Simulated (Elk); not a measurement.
**Electronic structure of magnetic CaFeAsF**

Wanted: the exchange-split electronic structure of CaFeAsF.

Calculated with Elk 11.2.3 (patched build); PBE; all-electron APW+lo, Dirac cores, scalar-relativistic bands.

## Step 1: The starting structure

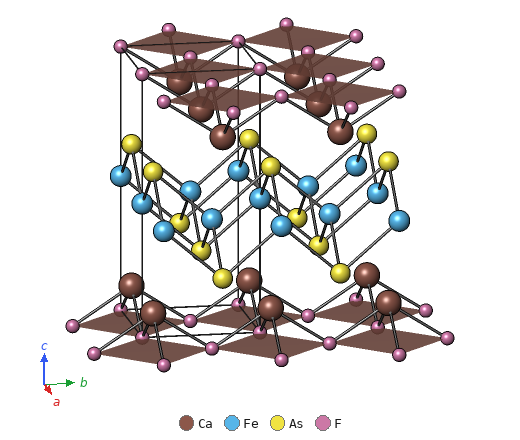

Start, viewed slightly off an axis; calcium brown, iron blue, arsenic yellow, fluorine pink. 2×2×1 cells are drawn. Some periodic images of atoms are drawn too.

The cell comes from a database of computed structures and need not be the stable phase.

## Step 2: The magnetic state

Bands and densities of states are read from a converged potential, so the magnetic state comes first.

This is the lowest of the starts that converged (antiferro +-).

The last three numbers of an atom's line are a seed field in its sphere. It points against the wanted moment and shrinks by the factor reducebf each loop.

elk.in reads:

```
tasks
  0

xctype
  20

rgkmax
  7.0

nempty
  8

swidth
  0.001837

reducebf
  0.5

epsengy
  1e-05

maxscl
  100

lmaxi
  3

spinpol
  .true.

sppath
  './'

avec
  7.43292779613 0.00000000000 0.00000000000
  0.00000000000 7.52352126655 0.00000000000
  0.00000000000 0.00000000000 17.04328496046

atoms
  4
  'Ca.in'
  2
  0.5000000000 0.0000000000 0.1440950000   0.000000 0.000000 0.000000
  0.0000000000 0.5000000000 0.8559050000   0.000000 0.000000 0.000000
  'Fe.in'
  2
  0.5000000000 0.5000000000 0.4918570000   0.000000 0.000000 -0.140000
  0.0000000000 0.0000000000 0.5081430000   0.000000 0.000000 0.140000
  'As.in'
  2
  0.5000000000 0.0000000000 0.6809000000   0.000000 0.000000 0.000000
  0.0000000000 0.5000000000 0.3191000000   0.000000 0.000000 0.000000
  'F.in'
  2
  0.5000000000 0.5000000000 0.0005490000   0.000000 0.000000 0.000000
  0.0000000000 0.0000000000 0.9994510000   0.000000 0.000000 0.000000

ngridk
  8 8 4
```

On the command line:

```
$ OMP_NUM_THREADS=4 elk
```

Numbers of over 12 decimals in the logs are rounded to 6 here.

The program printed:

```text
Warning(init1): few empty states an atom for a second variation :    8.000000000
 they are its basis, with spin, DFT+U, afieldc (12 by default), in Hartree-Fock and RDMFT; 30 and more for pressures
Warning(gndstate): core states of species 3 leak from the muffin-tin :   0.1982622695E-03

--- INFO.OUT ---
┌─────────────────────────┐
│ Elk code version 11.2.3 │
└─────────────────────────┘

All units are atomic (Hartree, Bohr, etc.)

┌─────────────────────────────────────────────────┐
│ Ground-state run starting from atomic densities │
└─────────────────────────────────────────────────┘

Lattice vectors :
   7.432927796       0.000000000       0.000000000
   0.000000000       7.523521267       0.000000000
   0.000000000       0.000000000       17.04328496

Species : 1 (Ca)
 parameters loaded from : Ca.in
 name : calcium
 nuclear charge    :   -20.00000000
 electronic charge :    20.00000000
 atomic mass :    73057.72475
 muffin-tin radius :    2.400000000
 number of radial points in muffin-tin :    993
 inner part over the whole radius :   0.9970789793E-02
 number on inner part of muffin-tin    :    698
 approximate nuclear radius :   0.6614485811E-04
 number of mesh points to nuclear radius :    321
 atomic positions (lattice), magnetic fields (Cartesian) :
  1 :   0.25000000  0.25000000  0.14409500    0.00000000  0.00000000  0.00000000
  2 :  -0.25000000 -0.25000000 -0.14409500    0.00000000  0.00000000  0.00000000

Species : 2 (Fe)
 parameters loaded from : Fe.in
 name : iron
 nuclear charge    :   -26.00000000
 electronic charge :    26.00000000
 atomic mass :    101799.2075
 muffin-tin radius :    2.345721508
 number of radial points in muffin-tin :    993
 inner part over the whole radius :   0.9963325996E-02
 number on inner part of muffin-tin    :    700
 approximate nuclear radius :   0.7160107270E-04
 number of mesh points to nuclear radius :    332
 atomic positions (lattice), magnetic fields (Cartesian) :
  1 :   0.25000000 -0.25000000  0.49185700    0.00000000  0.00000000 -0.14000000
  2 :  -0.25000000  0.25000000 -0.49185700    0.00000000  0.00000000  0.14000000

Species : 3 (As)
 parameters loaded from : As.in
 name : arsenic
 nuclear charge    :   -33.00000000
 electronic charge :    33.00000000
 atomic mass :    136573.7220
 muffin-tin radius :    2.345721508
 number of radial points in muffin-tin :    993
 inner part over the whole radius :   0.9928426700E-02
 number on inner part of muffin-tin    :    702
 approximate nuclear radius :   0.7712558785E-04
 number of mesh points to nuclear radius :    342
 atomic positions (lattice), magnetic fields (Cartesian) :
  1 :   0.25000000  0.25000000 -0.31910000    0.00000000  0.00000000  0.00000000
  2 :  -0.25000000 -0.25000000  0.31910000    0.00000000  0.00000000  0.00000000

Species : 4 (F)
 parameters loaded from : F.in
 name : fluorine
 nuclear charge    :   -9.000000000
 electronic charge :    9.000000000
 atomic mass :    34631.97045
 muffin-tin radius :    2.000000000
 number of radial points in muffin-tin :    593
 inner part over the whole radius :   0.9949055222E-02
 number on inner part of muffin-tin    :    410
 approximate nuclear radius :   0.5278478738E-04
 number of mesh points to nuclear radius :    175
 atomic positions (lattice), magnetic fields (Cartesian) :
  1 :   0.25000000 -0.25000000  0.00054900    0.00000000  0.00000000  0.00000000
  2 :  -0.25000000  0.25000000 -0.00054900    0.00000000  0.00000000  0.00000000

Total number of atoms per unit cell :    8
Total muffin-tin volume :    399.0931870
 ratio of muffin-tin to unit cell volume :   0.4187356543

Spin treatment :
 spin-polarised
 global magnetic field (Cartesian) :    0.000000000       0.000000000       0.000000000
 collinear magnetisation in z-direction

Number of Bravais lattice symmetries :    8
Number of crystal symmetries         :    8
Crystal has inversion symmetry
Real symmetric eigensolver will be used

k-point grid :      8     8     4
k-point offset :    0.000000000       0.000000000       0.000000000
k-point set is reduced with full crystal symmetry group
Total number of k-points :       75

Muffin-tin radius times maximum |G+k| :    7.000000000
 using average radius
Maximum |G+k| for APW functions       :    3.079819117
Maximum (1/2)|G+k|²                   :    4.742642897
Maximum |G| for potential and density :    12.00000000
Constant for pseudocharge density :    7
 order of it for each species :   14  14  14  14
 order of it for pair densities of each species (exact exchange by exxq0 0: 14) :   11  10  10   6
Radial integration step length :    1

G-vector grid sizes :     30    30    70
Number of G-vectors :    27829

Maximum angular momentum used for
 APW functions            :    8
 outer part of muffin-tin :    6
 inner part of muffin-tin :    3

Number of empty states         :     64
Total number of valence states :    226
Total number of core states    :     80

Third-order local-orbitals added for an l without core states : T
Total number of local-orbitals :    124

Exchange-correlation functional :     20     0     0
 Perdew-Burke-Ernzerhof, Phys. Rev. Lett. 77, 3865 (1996)
 gradient requirement :    1
 generalised gradient approximation (GGA)

Smearing type :    3
 Fermi-Dirac
Smearing width :   0.1837000000E-02
Effective electronic temperature (K) :    580.0787206

Mixing type :    3
 Broyden mixing, J. Phys. A: Math. Gen. 17, L317 (1984)

Kohn-Sham potential initialised from atomic data

┌──────────────────────────────┐
│ Self-consistent loop started │
└──────────────────────────────┘

┌─────────────────┐
│ Loop number : 1 │
└─────────────────┘

Energies :
 Fermi                       :     0.89116449367214E-01
 sum of occupied eigenvalues :     -4999.0737489641
 electron kinetic            :      8781.9879421431
 core electron kinetic       :      7991.2809787531
 Coulomb                     :     -17037.913979336
 Coulomb potential           :     -13260.783558860
 nuclear-nuclear             :     -1111.7212252995
 electron-nuclear            :     -18623.531364439
 Hartree                     :      2697.3386104030
 Madelung                    :     -10407.522199906
 xc potential                :     -520.04976054635
 xc effective B-field        :    -0.193262
 external B-field            :      0.000000
 exchange                    :     -365.99609136793
 correlation                 :     -7.900877
 electron entropic           :    -0.15707913456336E-02
 total energy                :     -8629.8245767916
 (external B-field energy excluded from total)

Density of states at Fermi energy :    142.0516794
 (states/Hartree/unit cell)

Estimated indirect band gap :   0.7836674742E-03
 from k-point 16 to k-point 61
Estimated direct band gap   :   0.4855417239E-02
 at k-point 65

Charges :
 core                        :    80.00000000
 valence                     :    96.00000000
 interstitial                :    8.648489796
 muffin-tins (core leakage)
  species : 1 (Ca)
   atom 1                    :    18.08743554     ( -0.1989052372E-06)
   atom 2                    :    18.08743554     ( -0.1989052372E-06)
  species : 2 (Fe)
   atom 1                    :    25.20577734     ( -0.2244916217E-06)
   atom 2                    :    25.20577734     ( -0.2244916217E-06)
  species : 3 (As)
   atom 1                    :    31.17104888     (  0.2018961861E-03)
   atom 2                    :    31.17104888     (  0.2018961861E-03)
  species : 4 (F)
   atom 1                    :    9.211493343     ( -0.2954245417E-06)
   atom 2                    :    9.211493343     ( -0.2954245417E-06)
 total in muffin-tins        :    167.3515102
 total calculated charge     :    175.9992521
 total charge                :    176.0000000
 error                       :   0.7478623644E-03

Moments :
 interstitial                :   0.3262258232E-16
 muffin-tins
  species : 1 (Ca)
   atom 1                    :   0.1861725734E-04
   atom 2                    :  -0.1861725734E-04
  species : 2 (Fe)
   atom 1                    :    2.246054191
   atom 2                    :   -2.246054191
  species : 3 (As)
   atom 1                    :   0.5316892406E-02
   atom 2                    :  -0.5316892406E-02
  species : 4 (F)
   atom 1                    :  -0.1121899045E-02
   atom 2                    :   0.1121899045E-02
 total in muffin-tins        :  -0.4445228907E-15
 total moment                :  -0.4119003084E-15

[... earlier loops left out ...]

┌──────────────────┐
│ Loop number : 27 │
└──────────────────┘

Energies :
 Fermi                       :     0.211134
 sum of occupied eigenvalues :     -4980.0229130876
 electron kinetic            :      8774.6780344152
 core electron kinetic       :      7990.7641218122
 Coulomb                     :     -17030.503910465
 Coulomb potential           :     -13270.679619049
 nuclear-nuclear             :     -1111.7212252995
 electron-nuclear            :     -18598.539508417
 Hartree                     :      2679.7568232514
 Madelung                    :     -10395.164100940
 xc potential                :     -483.76797038714
 xc effective B-field        :    -0.253358
 external B-field            :      0.000000
 exchange                    :     -364.96763434095
 correlation                 :     -7.889436
 electron entropic           :    -0.15231191149655E-02
 total energy                :     -8628.6844697892
 (external B-field energy excluded from total)

Density of states at Fermi energy :    138.5149867
 (states/Hartree/unit cell)

Estimated indirect band gap :   0.9599905761E-03
 from k-point 72 to k-point 66
Estimated direct band gap   :   0.1031518045E-01
 at k-point 73

Charges :
 core                        :    80.00000000
 valence                     :    96.00000000
 interstitial                :    9.329587104
 muffin-tins (core leakage)
  species : 1 (Ca)
   atom 1                    :    18.17272261     ( -0.1987492269E-06)
   atom 2                    :    18.17272261     ( -0.1987492269E-06)
  species : 2 (Fe)
   atom 1                    :    24.74735609     ( -0.2244915223E-06)
   atom 2                    :    24.74735609     ( -0.2244915223E-06)
  species : 3 (As)
   atom 1                    :    31.38234731     (  0.1982622695E-03)
   atom 2                    :    31.38234731     (  0.1982622695E-03)
  species : 4 (F)
   atom 1                    :    9.032780439     ( -0.2954229954E-06)
   atom 2                    :    9.032780439     ( -0.2954229954E-06)
 total in muffin-tins        :    166.6704129
 total calculated charge     :    175.9992620
 total charge                :    176.0000000
 error                       :   0.7379813307E-03

Moments :
 interstitial                :   0.2334013589E-18
 muffin-tins
  species : 1 (Ca)
   atom 1                    :   0.1266277726E-03
   atom 2                    :  -0.1266277726E-03
  species : 2 (Fe)
   atom 1                    :    2.554300432
   atom 2                    :   -2.554300432
  species : 3 (As)
   atom 1                    :   0.2504698788E-02
   atom 2                    :  -0.2504698788E-02
  species : 4 (F)
   atom 1                    :  -0.1965045813E-02
   atom 2                    :   0.1965045813E-02
 total in muffin-tins        :  -0.4449565716E-15
 total moment                :  -0.4447231702E-15

┌──────────────────────────────┐
│ Self-consistent loop stopped │
└──────────────────────────────┘

Warning : core states of species 3 leak from the muffin-tin :   0.1982622695E-03

Wrote STATE.OUT
```

The job ended after 25 min (4 threads of Arm Neoverse V2, shared host; peak memory 0.6 GiB; 1.6 h of CPU time).

Spin moment in the muffin-tin sphere by atom:

```tsv
atom	spin moment in the muffin-tin sphere (μB)
Ca1	0.00
Ca2	0.00
Fe3	2.55
Fe4	-2.55
As5	0.00
As6	0.00
F7	0.00
F8	0.00
```

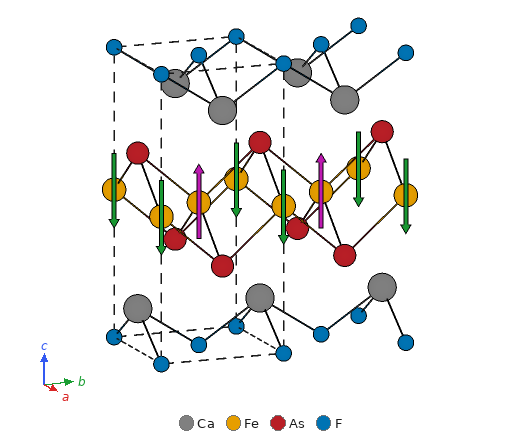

Spin moment in the muffin-tin sphere as arrows, the longest 2.55 μB. Up and down stand for the sign. Arrows give size and sign along the axis of quantisation, drawn up and down the page. The two directions have two colours. 1×2×1 cells are drawn. Some periodic images of atoms are drawn too.

Read from the output:

* density of states at the Fermi level: 5.090 states/eV/cell
* moment between the spheres: 0 μB
* magnetization: 0 μB
* final state: antiferromagnetic

## Step 3: Levels along a path and on the mesh

The potential is kept. Point names follow a standard table for this cell's lattice and can differ from other conventions. The density of states is interpolated from the levels on the mesh (so its value at the Fermi level can differ from the smeared one of the ground-state run), and the bands are solved anew along a path of special points.

Changes to elk.in since step 2:

```diff
@@ -1,3 +1,5 @@
 tasks
-  0
+  10
+  20
+  15
 
@@ -46,4 +48,4 @@
   2
-  0.5000000000 0.5000000000 0.4918570000   0.000000 0.000000 -0.140000
-  0.0000000000 0.0000000000 0.5081430000   0.000000 0.000000 0.140000
+  0.5000000000 0.5000000000 0.4918570000   0.000000 0.000000 -0.000140
+  0.0000000000 0.0000000000 0.5081430000   0.000000 0.000000 0.000140
   'As.in'
@@ -59 +61,15 @@
   8 8 4
+
+wplot
+  300 60 1
+  -0.35000 0.25000
+
+plot1d
+  7 84
+  0.00000000 0.00000000 0.00000000
+  0.50000000 0.00000000 0.00000000
+  0.50000000 0.50000000 0.00000000
+  0.00000000 0.50000000 0.00000000
+  0.00000000 0.00000000 0.00000000
+  0.00000000 0.00000000 0.50000000
+  0.50000000 0.00000000 0.50000000
```

On the command line:

```
$ OMP_NUM_THREADS=4 elk
```

The program printed:

```text
┌─────────────────────────────────┐
│ Elk code version 11.2.3 started │
└─────────────────────────────────┘

Info(readinput): the functional depends on the density's gradient
 muffin-tin radial points multiplied by    2.00000
 (not where nrmtscf is given)

┌───────────────────┐
│ Current task : 10 │
└───────────────────┘
Info(checkmt): changed muffin-tin radius of species 2 (Fe) from   2.4000 to   2.3457
Info(checkmt): changed muffin-tin radius of species 3 (As) from   2.4000 to   2.3457

Info(findsymcrys): atomic basis shift (lattice) :
  0.7500000000      0.2500000000       0.000000000
See GEOMETRY.OUT for new atomic positions

Info(writedos):
 Total density of states written to TDOS.OUT

 Partial density of states written to PDOS_Sss_Aaaaa.OUT
 for all species and atoms

 Spin-quantisation axis :    0.000000000       0.000000000       1.000000000

 Eigenvalues of a random matrix symmetrised with the site
 symmetries in the Yₗₘ basis written to ELMIREP.OUT for all
 species and atoms. Degenerate eigenvalues correspond to
 irreducible representations of each site symmetry group

 Interstitial density of states written to IDOS.OUT

 Fermi energy is at zero in plots

 DOS units are states/Hartree/unit cell

┌───────────────────┐
│ Current task : 20 │
└───────────────────┘

Info(bandstr):
 Band structure plot written to BAND.OUT

 Fermi energy is at zero in plot

 Vertex location lines written to BANDLINES.OUT

┌───────────────────┐
│ Current task : 15 │
└───────────────────┘

Warning(init1): few empty states an atom for a second variation :    8.000000000
 they are its basis, with spin, DFT+U, afieldc (12 by default), in Hartree-Fock and RDMFT; 30 and more for pressures

Info(writelsj):
 muffin-tin L, S and J expectation values written to LSJ.OUT

┌──────────────────┐
│ Elk code stopped │
└──────────────────┘
```

It took 2.2 min on 4 threads; peak memory 0.8 GiB; 8.3 min of CPU time.

The electronic bands at the labelled points (eV, zero at the Fermi level; # counts the bands kept):

```tsv
point	up #17	up #18	up #19	up #20	down #17	down #18	down #19	down #20
Γ	-0.30	-0.29	0.20	0.36	-0.30	-0.29	0.20	0.36
X	-1.19	0.08	0.39	0.54	-1.19	0.08	0.39	0.54
S	-2.20	-0.38	-0.15	0.26	-2.20	-0.38	-0.15	0.26
Y	-1.15	0.03	0.62	0.66	-1.15	0.03	0.62	0.66
Γ	-0.30	-0.29	0.20	0.36	-0.30	-0.29	0.20	0.36
Z	-0.29	-0.22	0.16	0.36	-0.29	-0.22	0.16	0.36
U	-1.18	0.08	0.43	0.63	-1.18	0.08	0.43	0.63
```

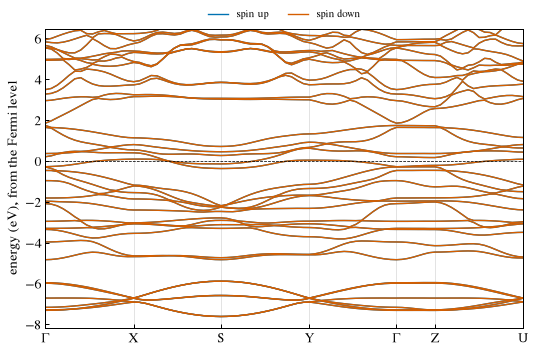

Electronic bands along the path; the two colours are the two spins.

The density of states has structure finer than the step of the table below, so its rows give means over 1 eV, whole bins alone (the curve runs from -9.52 to 6.75 eV). Peaks (eV: height): up -6.7: 7.80, -4.6: 4.68, -3.3: 7.86, 0.4: 6.57; down -6.7: 7.80, -4.6: 4.68, -3.3: 7.86, 0.4: 6.57; Ca1 p up -7.3: 0.031, -6.7: 0.0438, 5.3: 0.0292, 6.3: 0.0437; Ca1 p down -7.3: 0.0307, -6.7: 0.0433, 5.3: 0.0296, 6.3: 0.042; Fe3 d up -3.3: 3.16, -2.9: 2.61, -2.3: 2.35, 0.5: 0.655.

The density of states by energy, zero at the Fermi level; means over each step; 7 of 10 lines; values in states/eV/cell:

```tsv
energy (eV)	up	down	Ca1 p up	Ca1 p down	Fe3 d up	Fe3 d down	As5 p up
-9	0	0	0	0	0	0	0
-8	0.250	0.250	0.00190	0.00219	1.5e-4	8.6e-5	4.5e-4
-7	4.13	4.13	0.0259	0.0256	0.00267	0.00137	0.00956
-6	1.62	1.62	0.00451	0.00454	3.3e-4	1.5e-4	8.5e-4
-5	0.938	0.938	0.00272	0.00225	0.0960	0.0274	0.1000
-4	1.74	1.74	0.00420	0.00418	0.476	0.0653	0.176
-3	3.37	3.37	0.00477	0.00545	1.56	0.149	0.327
-2	3.17	3.17	0.00365	0.00316	1.47	0.394	0.222
-1	1.74	1.74	0.00177	0.00202	0.592	0.427	0.119
0	2.61	2.61	0.00237	0.00285	0.209	1.74	0.0584
1	2.34	2.34	0.00370	0.00360	0.153	1.35	0.125
2	0.115	0.115	3.3e-4	3.7e-4	0.00408	0.0415	0.0116
3	1.91	1.91	0.00901	0.00857	0.0575	0.170	0.0406
4	2.28	2.28	0.0107	0.0103	0.0541	0.128	0.0277
5	3.27	3.27	0.0164	0.0165	0.0372	0.0790	0.0596
6	3.18	3.18	0.0235	0.0235	0.0337	0.0594	0.0965
```

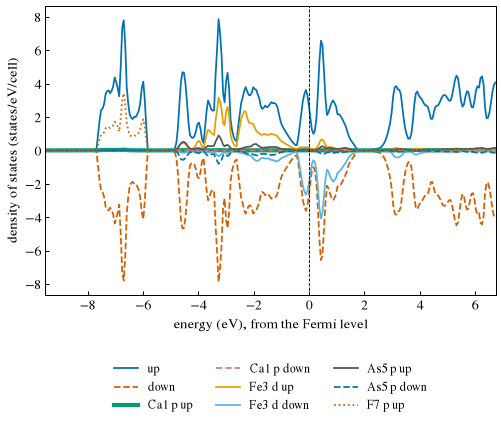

Density of states against energy. Down spins are drawn negative.

## Step 4: What came out

* state: antiferromagnetic
* largest moment: 2.55 μB

In words: Right at the Fermi level (the table gives means over its steps) the density of states is 2.7 states/eV a cell for spin up and 2.7 for spin down. Within the window shown, the centres of the Fe3 d states of the two spins lie 2.3 eV apart, a rough measure of the splitting of the spins. The state is the lowest of the starts that converged. These are Kohn–Sham levels without spin–orbit coupling. With a GGA and lmaxo under 10 this build's totals carry angular errors that reach some ten meV an atom in oxides, so smaller differences are in doubt.

[Logs and program files are shortened in this print: banners, set-up blocks, solver, clock and traceback lines can be left out without a mark of their own.]

[Logs are printed without paths, hosts, clocks, repeated set-up lines and the standing remarks that a program may print on its own settings, such as how far it seeks lower states.]

[Hosts, paths, dates, database ids (printed as entryN), source tags and the programs' standing remarks are cut or masked in the printed files.]

[Where a cell is said to come from a database of computed structures, the database is the Materials Project.]
